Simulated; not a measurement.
# CuI (Marshite, F-43m): phonons up a ladder of methods, part 2 of 2

Wanted: the same phonon run on CuI (Marshite, F-43m) at several levels of theory.

DFT LDA, scalar-relativistic, plane waves, PAW; PAW set soft_1 (the session's first sound run).

So far, highest optical mode at the zone centre (no LO-TO term) (cm⁻¹): step 5 (a first phonon run, LDA, PAW; PAW set soft_1) 155; step 7 (k-mesh 12×12×12, LDA, PAW; PAW set soft_1) 155; step 9 (PBE, PAW; PAW set soft_1, cell volume +11.5 %, k-mesh 12×12×12) 123.

The database entry behind the starting cell differs from later determinations by our own check (about 0.15 % long (mineral sample)), so it need not match the best structure at ambient conditions.

## 10. Relaxation at the next level, level PBE+D3(BJ), PAW; PAW set soft 1, dispersion d3bj (continued)

The steps of the relaxation:

| step | energy less that of the first step (eV) | largest force component (eV/Å) | pressure (GPa) | volume (Å³) |
| --- | --- | --- | --- | --- |
| 1 | 0.0000 | 0.0000 | 2.95 | 50.34 |
| 2 | -0.0234 | 0.0000 | 0.26 | 52.88 |
| 3 | -0.0235 | 0.0000 | 0.03 | 53.15 |
| 4 | -0.0235 | 0.0000 | 0.00 | 53.18 |
| 5* | -0.0246 | 0.0000 | -0.01 | 53.18 |
| 6 | -0.0246 | 0.0000 | 0.00 | 53.16 |
| 7* | -0.0246 | 0.0000 | 0.00 | 53.16 |

Relaxation steps marked * repeat the geometry before them on a plane-wave basis chosen anew for their cell, so energy and pressure can jump there.

Forces are held to the 24 operations that the run works with; a distortion that breaks them can't arise in this run.

| conventional cell, symmetrised | before | after | change |
| --- | --- | --- | --- |
| a (Å) | 5.861 | 5.969 | +1.8 % |
| b (Å) | 5.861 | 5.969 | +1.8 % |
| c (Å) | 5.861 | 5.969 | +1.8 % |
| volume (Å³/atom) | 25.17 | 26.58 | +5.6 % |

The relaxed structure:

```cif
data_structure
_symmetry_space_group_name_H-M 'P 1'
_symmetry_Int_Tables_number 1
_cell_length_a 4.2206
_cell_length_b 4.2206
_cell_length_c 4.2206
_cell_angle_alpha 60.000
_cell_angle_beta 60.000
_cell_angle_gamma 60.000
_cell_volume 53.16
loop_
_atom_site_label
_atom_site_type_symbol
_atom_site_fract_x
_atom_site_fract_y
_atom_site_fract_z
_atom_site_occupancy
Cu1 Cu 0.25000 0.25000 0.25000 1
I2 I 0.00000 0.00000 0.00000 1
```

This step gave:

```
pressure           : -6.78e-5 GPa
gap on the k-mesh  : 1.247 eV
volume per atom    : 26.58 Å³
direct gap on mesh : 1.247 eV
```

The volume is 26.58 Å³/atom, +5.6 % against the base level.

## 11. Phonons at this level, level PBE+D3(BJ), PAW; PAW set soft 1, dispersion d3bj

File input.yaml:

```yaml
crystal:
  lattice:
    - [0.0, 2.9844332706, 2.9844332706]
    - [2.9844332706, 0.0, 2.9844332706]
    - [2.9844332706, 2.9844332706, 0.0]
  atoms:
    - { symbol: Cu, position: [0.25, 0.25, 0.25] }
    - { symbol: I, position: [0.0, 0.0, 0.0] }
kpoints:
  mp_grid: { grid: [12, 12, 12] }
hamiltonian:
  xc: pbe
  dispersion: d3bj
  pseudopotentials: { kind: paw, paw: { folder: soft_1 } }
scf:
  occupations: { method: fixed }
output:
  eigenvalues: true
phonons:
  method: dfpt
  dielectric: true
  rigid_motions: translations
  raman: true
```

Launch:

```console
dft run input.yaml --threads 8 --pin off --max-ram 16384MiB --backend cpu --events-out ev --progress --plain --runs-dir out
```

Wall time 2.3 min (8 threads of AMD EPYC 7B13 (Zen 3), shared host); peak memory 2.3 GiB; 17 min of CPU time.

The highest optical mode at the zone centre (no LO-TO term) is 143.2 cm⁻¹, -12.1 cm⁻¹ against the base run, at a volume +5.6 % from the base.

## 12. The series together

Times are for 8 threads of AMD EPYC 7B13 (Zen 3), shared host. Results by setting:

| no. | level | highest optical mode at the zone centre (no LO-TO term) (cm⁻¹) | volume per atom (Å³) | time | memory (GiB) |
| --- | --- | --- | --- | --- | --- |
| 1 | LDA, PAW; PAW set soft_1 | 155.3 | 25.17 | 2.2 min | 2.1 |
| 2 | PBE, PAW; PAW set soft_1 | 122.7 | 28.06 | 36 s | 1.6 |
| 3 | PBE+D3(BJ), PAW; PAW set soft_1 | 143.2 | 26.58 | 2.3 min | 2.3 |

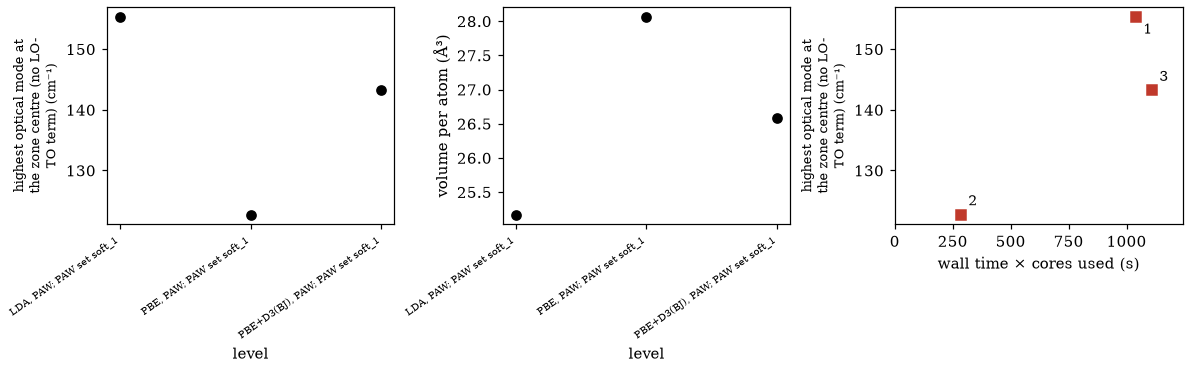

The series as plots; the last panel sets the first result against cost, with the runs numbered as in the table.

## 13. The ladder

All rungs together, with their cost.

Cost is the CPU time of the rung's last relaxation and its phonon run, which differ in method or in what they compute, so the costs are not like for like. Ladder, by row:

| level | volume (Å³/atom) | gap on mesh (eV) | highest optical mode at Γ (cm⁻¹) | lowest solved mode, acoustic zeros apart (cm⁻¹) | highest frequency (cm⁻¹) | zero-point energy (eV/cell) | mean ε∞ | core-minutes |
| --- | --- | --- | --- | --- | --- | --- | --- | --- |
| LDA, PAW; PAW set soft_1 | 25.17 | 1.225 | 155.3 | 155.3 | – | – | 6.818 | 16.3 |
| PBE, PAW; PAW set soft_1 | 28.06 | 1.1 | 122.7 | 122.7 | – | – | 6.373 | 5 |
| PBE+D3(BJ), PAW; PAW set soft_1 | 26.58 | 1.247 | 143.2 | 143.2 | – | – | 6.481 | 18 |

## 14. Outcome

| Item | Value |
| --- | --- |
| highest optical mode at the zone centre (no LO-TO term), LDA, PAW; PAW set soft_1 | 155 cm⁻¹ |
| highest optical mode at the zone centre (no LO-TO term), PBE, PAW; PAW set soft_1 | 123 cm⁻¹ |
| highest optical mode at the zone centre (no LO-TO term), PBE+D3(BJ), PAW; PAW set soft_1 | 143 cm⁻¹ |

**Reading.** Across the rungs the highest optical mode at the zone centre (no LO-TO term) spans 123 cm⁻¹ (PBE, PAW; PAW set soft_1) to 155 cm⁻¹ (LDA, PAW; PAW set soft_1), a spread of 21.0 % of the base value, while the cell spans 25.17 (LDA, PAW; PAW set soft_1) to 28.06 Å³/atom (PBE, PAW; PAW set soft_1). Rung by rung, a larger cell goes with a softer mode, which suggests that volume drives much of the spread. The phonon runs cost from 4.2 min (PBE, PAW; PAW set soft_1) to 17 min (PBE+D3(BJ), PAW; PAW set soft_1) of CPU time. The rungs differ in method, mesh or in what they compute (field response, Raman tensors), so these times are not like for like. Magnetic starts were tried first and their moments did not last, so the runs shown are non-magnetic; if the real compound is magnetic, its cell and modes can differ much. Spin-orbit coupling is left out, which can matter for the heavy elements here. The PAW files were made for PBE and serve the other functionals too. In the phonons the program treats the change of the C6 weights of the dispersion term with coordination only in part. These are harmonic frequencies at zero temperature: anharmonic shifts, linewidths and thermal expansion are left out.

Calculation against experiment:

```
                      quantity  measured  LDA, PAW; PAW set soft_1  PBE, PAW; PAW set soft_1  PBE+D3(BJ), PAW; PAW set soft_1
Raman mode, TO at Gamma (cm⁻¹)     133.3             155 (+16.5 %)              123 (-7.9 %)                     143 (+7.4 %)
```

Measured values from arxiv:2305.18931 (2023).

Verdict: For the Raman mode, of the levels listed nearest comes PBE+D3(BJ), PAW; PAW set soft_1 (+7.4 %, a clear miss) and farthest LDA, PAW; PAW set soft_1 (+16.5 %, a clear miss). The grades are ours: good and fair within 3 and 7 % for the Raman mode. For Raman mode the calculation has a static lattice, without zero-point motion or thermal expansion (measured at up to 10 K).

[Logs are printed without paths, hosts, clocks, repeated set-up lines and the standing remarks that a program may print on its own settings, such as how far it seeks lower states.]

[Hosts, paths, dates, database ids (printed as entryN), source tags and the programs' standing remarks are cut or masked in the printed files.]
